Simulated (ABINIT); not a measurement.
# Ta (Im-3m): electron-phonon coupling, part 3 of 5

Aim: phonons of metallic Ta (Im-3m) and how strongly they couple to the electrons.

ABINIT 10.8.3; DFT LDA, scalar-relativistic, plane waves, PseudoDojo norm-conserving pseudopotentials.

So far. Step 3 (Relaxation): The volume changes by -5.3 % in this run and stands -5.3 % from the first cell. Step 4 (Self-consistent run for the response): The cell stands at -0.59 GPa: the relaxation ran with a smoothed and higher cutoff, and the difference is a stress of the finite basis. The relaxed cell has a = 3.243 Å (conventional setting).

### Step 7. Dispersion

anaddb transforms the dynamical matrices to force constants and back along the path; points of the mesh come back as solved, but for the sum rule and, in polar crystals, the LO-TO term at Γ; the rest is interpolation.

Contents of anaddb.abi:

```
ddb_filepath "all_DDB"
output_file "anaddb.abo"
outdata_prefix "anaddb"
ifcflag 1
ngqpt 4 4 4
nqshft 1
q1shft 0.0 0.0 0.0
asr 1
chneut 0
dipdip 0
dipquad 0
quadquad 0
enunit 0
eivec 0
nph1l 62
qph1l 
    0.0 0.0 0.0 1.0
    0.05 -0.05 0.05 1.0
    0.1 -0.1 0.1 1.0
    0.15 -0.15 0.15 1.0
    0.2 -0.2 0.2 1.0
    0.25 -0.25 0.25 1.0
    0.3 -0.3 0.3 1.0
    0.35 -0.35 0.35 1.0
    0.4 -0.4 0.4 1.0
    0.45 -0.45 0.45 1.0
    0.5 -0.5 0.5 1.0
    0.45 -0.45 0.5 1.0
    0.4 -0.4 0.5 1.0
    0.35 -0.35 0.5 1.0
    0.3 -0.3 0.5 1.0
    0.25 -0.25 0.5 1.0
    0.2 -0.2 0.5 1.0
    0.15 -0.15 0.5 1.0
    0.1 -0.1 0.5 1.0
    0.05 -0.05 0.5 1.0
    0.0 0.0 0.5 1.0
    0.0 0.0 0.45 1.0
    0.0 0.0 0.4 1.0
    0.0 0.0 0.35 1.0
    0.0 0.0 0.3 1.0
    0.0 0.0 0.25 1.0
    0.0 0.0 0.2 1.0
    0.0 0.0 0.15 1.0
    0.0 0.0 0.1 1.0
    0.0 0.0 0.05 1.0
    0.0 0.0 0.0 1.0
    0.025 0.025 0.025 1.0
    0.05 0.05 0.05 1.0
    0.075 0.075 0.075 1.0
    0.1 0.1 0.1 1.0
    0.125 0.125 0.125 1.0
    0.15 0.15 0.15 1.0
    0.175 0.175 0.175 1.0
    0.2 0.2 0.2 1.0
    0.225 0.225 0.225 1.0
    0.25 0.25 0.25 1.0
    0.275 0.175 0.275 1.0
    0.3 0.1 0.3 1.0
    0.325 0.025 0.325 1.0
    0.35 -0.05 0.35 1.0
    0.375 -0.125 0.375 1.0
    0.4 -0.2 0.4 1.0
    0.425 -0.275 0.425 1.0
    0.45 -0.35 0.45 1.0
    0.475 -0.425 0.475 1.0
    0.5 -0.5 0.5 1.0
    0.25 0.25 0.25 1.0
    0.225 0.225 0.275 1.0
    0.2 0.2 0.3 1.0
    0.175 0.175 0.325 1.0
    0.15 0.15 0.35 1.0
    0.125 0.125 0.375 1.0
    0.1 0.1 0.4 1.0
    0.075 0.075 0.425 1.0
    0.05 0.05 0.45 1.0
    0.025 0.025 0.475 1.0
    0.0 0.0 0.5 1.0
```

Contents of mrgddb.in:

```
all_DDB
merged
8
dfpt_gammao_DDB
dfpt_qo_DS1_DDB
dfpt_qo_DS2_DDB
dfpt_qo_DS3_DDB
dfpt_qo_DS4_DDB
dfpt_qo_DS5_DDB
dfpt_qo_DS6_DDB
dfpt_qo_DS7_DDB
```

Command:

```sh
> mrgddb < mrgddb.in > mrgddb.log
> OMP_NUM_THREADS=1 anaddb anaddb.abi > anaddb.log
```

Numbers of over 12 decimals in the logs are rounded to 6 here.

anaddb.abo, the main output file:

```text
[banners, grids, parts of the stress and lines that vanish by symmetry left out]
-outvars_anaddb: echo values of input variables ----------------------

 Flags :
[...]
Phonon wavevector (reduced coordinates) :  0.00000  0.00000  0.00000
 Phonon energies in Hartree :
[...]
Phonon frequencies in cm-1    :
-  0.000000E+00  0.000000E+00  0.000000E+00
[...]
Phonon wavevector (reduced coordinates) :  0.05000 -0.05000  0.05000
 Phonon energies in Hartree :
[...]
Phonon frequencies in cm-1    :
-  8.847766E+00  8.847766E+00  4.453184E+01
[...]
Phonon wavevector (reduced coordinates) :  0.10000 -0.10000  0.10000
 Phonon energies in Hartree :
[...]
Phonon frequencies in cm-1    :
-  2.356389E+01  2.356389E+01  8.679209E+01
[...]
Phonon wavevector (reduced coordinates) :  0.15000 -0.15000  0.15000
 Phonon energies in Hartree :
[...]
Phonon frequencies in cm-1    :
-  4.575099E+01  4.575099E+01  1.222177E+02
  Phonon wavevector (reduced coordinates) :  0.20000 -0.20000  0.20000
 Phonon energies in Hartree :
[...]
Phonon frequencies in cm-1    :
-  7.381022E+01  7.381022E+01  1.450513E+02
  Phonon wavevector (reduced coordinates) :  0.25000 -0.25000  0.25000
 Phonon energies in Hartree :
[...]
Phonon frequencies in cm-1    :
-  1.040504E+02  1.040504E+02  1.524807E+02
  Phonon wavevector (reduced coordinates) :  0.30000 -0.30000  0.30000
 Phonon energies in Hartree :
[...]
Phonon frequencies in cm-1    :
-  1.318742E+02  1.318742E+02  1.490324E+02
  Phonon wavevector (reduced coordinates) :  0.35000 -0.35000  0.35000
 Phonon energies in Hartree :
[...]
Phonon frequencies in cm-1    :
-  1.468309E+02  1.534333E+02  1.534333E+02
  Phonon wavevector (reduced coordinates) :  0.40000 -0.40000  0.40000
 Phonon energies in Hartree :
[...]
Phonon frequencies in cm-1    :
-  1.553223E+02  1.670912E+02  1.670912E+02
  Phonon wavevector (reduced coordinates) :  0.45000 -0.45000  0.45000
 Phonon energies in Hartree :
[...]
Phonon frequencies in cm-1    :
-  1.691150E+02  1.737675E+02  1.737675E+02
  Phonon wavevector (reduced coordinates) :  0.50000 -0.50000  0.50000
 Phonon energies in Hartree :
[...]
Phonon frequencies in cm-1    :
-  1.756210E+02  1.756210E+02  1.756210E+02
  Phonon wavevector (reduced coordinates) :  0.45000 -0.45000  0.50000
 Phonon energies in Hartree :
[...]
Phonon frequencies in cm-1    :
-  1.725778E+02  1.743371E+02  1.747583E+02
  Phonon wavevector (reduced coordinates) :  0.40000 -0.40000  0.50000
 Phonon energies in Hartree :
[...]
Phonon frequencies in cm-1    :
-  1.638676E+02  1.707461E+02  1.722801E+02
  Phonon wavevector (reduced coordinates) :  0.35000 -0.35000  0.50000
 Phonon energies in Hartree :
[...]
Phonon frequencies in cm-1    :
-  1.507518E+02  1.656053E+02  1.684987E+02
[...]
Phonon wavevector (reduced coordinates) :  0.17500  0.17500  0.32500
 Phonon energies in Hartree :
[...]
Phonon frequencies in cm-1    :
-  1.128278E+02  1.304474E+02  1.512141E+02
  Phonon wavevector (reduced coordinates) :  0.15000  0.15000  0.35000
 Phonon energies in Hartree :
[...]
Phonon frequencies in cm-1    :
-  1.073413E+02  1.295506E+02  1.540384E+02
  Phonon wavevector (reduced coordinates) :  0.12500  0.12500  0.37500
 Phonon energies in Hartree :
[...]
Phonon frequencies in cm-1    :
-  1.035559E+02  1.303350E+02  1.555134E+02
  Phonon wavevector (reduced coordinates) :  0.10000  0.10000  0.40000
 Phonon energies in Hartree :
[...]
Phonon frequencies in cm-1    :
-  1.015108E+02  1.329557E+02  1.559036E+02
  Phonon wavevector (reduced coordinates) :  0.07500  0.07500  0.42500
 Phonon energies in Hartree :
[...]
Phonon frequencies in cm-1    :
-  1.008682E+02  1.368092E+02  1.555790E+02
  Phonon wavevector (reduced coordinates) :  0.05000  0.05000  0.45000
 Phonon energies in Hartree :
[...]
Phonon frequencies in cm-1    :
-  1.010510E+02  1.407952E+02  1.549511E+02
  Phonon wavevector (reduced coordinates) :  0.02500  0.02500  0.47500
 Phonon energies in Hartree :
[...]
Phonon frequencies in cm-1    :
-  1.014559E+02  1.437535E+02  1.543963E+02
  Phonon wavevector (reduced coordinates) :  0.00000  0.00000  0.50000
 Phonon energies in Hartree :
[...]
Phonon frequencies in cm-1    :
-  1.016438E+02  1.448410E+02  1.541795E+02
-
```

Wall time 0.64 s (1 thread of Intel Xeon Platinum 8375C at 2.90GHz (Ice Lake), shared host).

This step gave:

| Item | Value |
| --- | --- |
| lowest frequency on the path | 0 cm⁻¹ |

Anaddb. The phonon branches at the labelled points (cm⁻¹):

```tsv
point	branch 1	branch 2	branch 3
Γ	0	0	0
H	176	176	176
N	102	145	154
Γ	0	0	0
P	134	134	134
H	176	176	176
jump to P	134	134	134
N	102	145	154
```

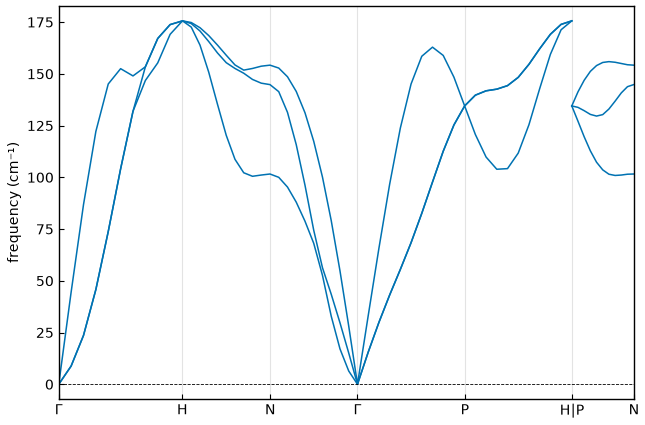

Phonon branches along the path.

All branches are real along the path.

### Step 8. Density of states

Sums over the zone need many more wavevectors than were solved, so the interpolation is sampled on a dense mesh.

Contents of anaddb.abi:

```
ddb_filepath "all_DDB"
output_file "anaddb.abo"
outdata_prefix "anaddb"
ifcflag 1
ngqpt 4 4 4
nqshft 1
q1shft 0.0 0.0 0.0
asr 1
chneut 0
dipdip 0
dipquad 0
quadquad 0
prtdos 2
ng2qpt 20 20 20
dosdeltae 4.5563e-06
ntemper 11
temperinc 100.0
tempermin 0.0
```

Command:

```sh
> OMP_NUM_THREADS=1 anaddb anaddb.abi > anaddb.log
```

anaddb.abo, the main output file:

```text
[banners, grids, parts of the stress and lines that vanish by symmetry left out]
-outvars_anaddb: echo values of input variables ----------------------

 Flags :
     ifcflag         1
 Miscellaneous information :
         asr         1
      chneut         0
 Interatomic Force Constants Inputs :
      dipdip         0
     dipquad         0
    quadquad         0
      ifcana         0
      ifcout         0
 Description of grid 1 :
        brav         1
       ngqpt         4         4         4
      nqshft         1
      q1shft
                     0.00000000E+00  0.00000000E+00  0.00000000E+00
 Phonon DOS information :
   dosdeltae  4.55630000E-06
    dossmear  4.55633525E-06
 Description of grid 2 (Fourier interp. or BZ sampling):
      ng2qpt        20        20        20
      ngrids         4
      q2shft         0.00000000E+00  0.00000000E+00  0.00000000E+00

================================================================================

 read the DDB information and perform some checks

  ==== Info on the Cryst% object ====
 Real(R)+Recip(G) space primitive vectors, cartesian coordinates (Bohr,Bohr^-1):
 R(1)= -3.0643429  3.0643429  3.0643429  G(1)=  0.0000000  0.1631671  0.1631671
 R(2)=  3.0643429 -3.0643429  3.0643429  G(2)=  0.1631671  0.0000000  0.1631671
 R(3)=  3.0643429  3.0643429 -3.0643429  G(3)=  0.1631671  0.1631671  0.0000000
 Unit cell volume ucvol=  1.1509914E+02 bohr^3
 Angles (23,13,12)=  1.09471221E+02  1.09471221E+02  1.09471221E+02 degrees
 Time-reversal symmetry is present
 Reduced atomic positions [iatom, xred, symbol]:
    1)    0.0000000  0.0000000  0.0000000  Ta

 DDB file with 8 blocks has been read.

================================================================================

 Calculation of the interatomic forces

       Homogeneous q point set in the B.Z.
 Grid q points  :       64
  1)   0.00000000E+00  0.00000000E+00  0.00000000E+00
  2)   2.50000000E-01  0.00000000E+00  0.00000000E+00
  3)   5.00000000E-01  0.00000000E+00  0.00000000E+00
  4)  -2.50000000E-01  0.00000000E+00  0.00000000E+00
  5)   0.00000000E+00  2.50000000E-01  0.00000000E+00
  6)   2.50000000E-01  2.50000000E-01  0.00000000E+00
  7)   5.00000000E-01  2.50000000E-01  0.00000000E+00
  8)  -2.50000000E-01  2.50000000E-01  0.00000000E+00
  9)   0.00000000E+00  5.00000000E-01  0.00000000E+00
 10)   2.50000000E-01  5.00000000E-01  0.00000000E+00
 11)   5.00000000E-01  5.00000000E-01  0.00000000E+00
 12)  -2.50000000E-01  5.00000000E-01  0.00000000E+00
 13)   0.00000000E+00 -2.50000000E-01  0.00000000E+00
 14)   2.50000000E-01 -2.50000000E-01  0.00000000E+00
[...]
58)   2.50000000E-01  5.00000000E-01 -2.50000000E-01
 59)   5.00000000E-01  5.00000000E-01 -2.50000000E-01
 60)  -2.50000000E-01  5.00000000E-01 -2.50000000E-01
 61)   0.00000000E+00 -2.50000000E-01 -2.50000000E-01
 62)   2.50000000E-01 -2.50000000E-01 -2.50000000E-01
 63)   5.00000000E-01 -2.50000000E-01 -2.50000000E-01
 64)  -2.50000000E-01 -2.50000000E-01 -2.50000000E-01

 The interatomic forces have been obtained

================================================================================

 Calculation of phonon density of states

 Average speed of sound partial sums:     0.1037640056E-02 (at units)
-                                   =           2.2700 [km/s]

 Debye frequency from partial sums:     0.8314568100E-03 (Ha)
-                                 =     0.5470723004E+01 (THz)
-Debye temperature from partial sums:     0.2625532948E+03 (K)

 Average speed of sound:     0.6241482894E-03 (at units)
-                      =           1.3654 [km/s]

 Debye frequency from DOS:     0.5001275180E-03 (Ha)
-                        =     0.3290680989E+01 (THz)
-Debye temperature from DOS:     0.1579277794E+03 (K)

-
```

The job ended after 0.74 s (1 thread).

This step gave:

```yaml
share_of_modes_beyond_3i_cm_minus1_on_the_dense_interpolated_mesh: 0
zero_point_energy_per_atom: 22.34 meV
heat_capacity_at_300_k: 24.22 J/(mol atoms K)
vibrational_entropy_at_300_k: 40.40 J/(mol atoms K)
```

The phonon density of states has structure finer than the step of the table below, so its rows give means over 20 cm⁻¹, whole bins alone (the curve runs from -30 to 206 cm⁻¹). Peaks (cm⁻¹: height): 100.0: 0.0588, 153.0: 0.121.

Tetrahedra. The phonon density of states by wavenumber; means over each step:

```tsv
wavenumber (cm⁻¹)	phonon density of states (1/cm⁻¹/cell)
-20	0
0	6.9e-5
20	0.00147
40	0.00386
60	0.00745
80	0.0136
100	0.0324
120	0.0217
140	0.0267
160	0.0414
180	9.1e-4
```

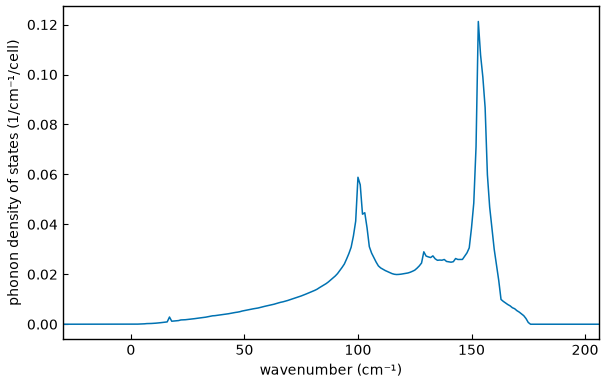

Phonon density of states, plotted against wavenumber.

Harmonic thermodynamic functions per atom, summed over the density of states scaled to three modes an atom; melting is ignored. Thermodynamic functions:

```tsv
T (K)	F_vib (meV/atom)	S (J/mol-atom/K)	C_V (J/mol-atom/K)
0	22.34	0	0
50	21.55	5.088	10.49
100	16.12	15.68	19.38
200	-8.6	30.74	23.35
300	-45.77	40.4	24.22
400	-91.45	47.42	24.53
500	-143.5	52.91	24.68
600	-200.8	57.42	24.76
700	-262.3	61.24	24.81
800	-327.5	64.55	24.84
900	-396	67.48	24.86
1000	-467.3	70.1	24.88
```

At 300 K the heat capacity has reached 97 % of the Dulong-Petit value.

### Step 9. Levels on a dense mesh

The coupling is a sum over pairs of states at the Fermi level and needs a much denser mesh than the density does.

Contents of nscf.abi:

```
# bands on a dense mesh
iscf -2
getden_filepath "gso_DEN"
tolwfr 1.0d-16
nbdbuf 2
prtwf 1

# basis, mesh and filling
ecut 25.0
ngkpt 24 24 24
nshiftk 1
shiftk 0.0 0.0 0.0
istwfk *1
occopt 7
tsmear 0.01
nband 12
nstep 100
diemac 1000000.0
prtebands 0
prtgsr 0

# cell and atoms
acell 3*1.0 Angstrom
rprim 
    -1.621580444 1.621580444 1.621580444
    1.621580444 -1.621580444 1.621580444
    1.621580444 1.621580444 -1.621580444
ntypat 1
znucl 73
natom 1
typat 1
xred 
    0.0 0.0 0.0
pp_dirpath "./pseudo"
pseudos "Ta.upf"
```

Command:

```sh
> OMP_NUM_THREADS=1 mpirun -n 4 abinit nscf.abi > nscf.log
```

nscf.abo, the main output file:

```text
[banners, grids, parts of the stress and lines that vanish by symmetry left out]
- input  file    -> nscf.abi
- output file    -> nscf.abo
- root for input  files -> nscfi
[...]
Symmetries : space group Im -3 m (#229); Bravais cI (body-center cubic)
[...]
mpw =         712          nfft =       13824          nkpt =         413
[...]
== DATASET  1 ==================================================================
[...]
cutoff_energies: {ecut:  25.0, pawecutdg:  -1.0, }
[...]
-outvars: echo values of variables after computation
            acell      1.8897261259E+00  1.8897261259E+00  1.8897261259E+00 Bohr
================================================================================
```

Wall time 20 s (4 MPI ranks); 78 s of CPU time.

[end of part 3 of 5]

[Host names and launcher messages were left out of these logs when they were recorded.]

[Logs are printed without paths, hosts, clocks, repeated set-up lines and the standing remarks that a program may print on its own settings, such as how far it seeks lower states.]

[Hosts, paths, dates, database ids (printed as entryN), source tags and the programs' standing remarks are cut or masked in the printed files.]
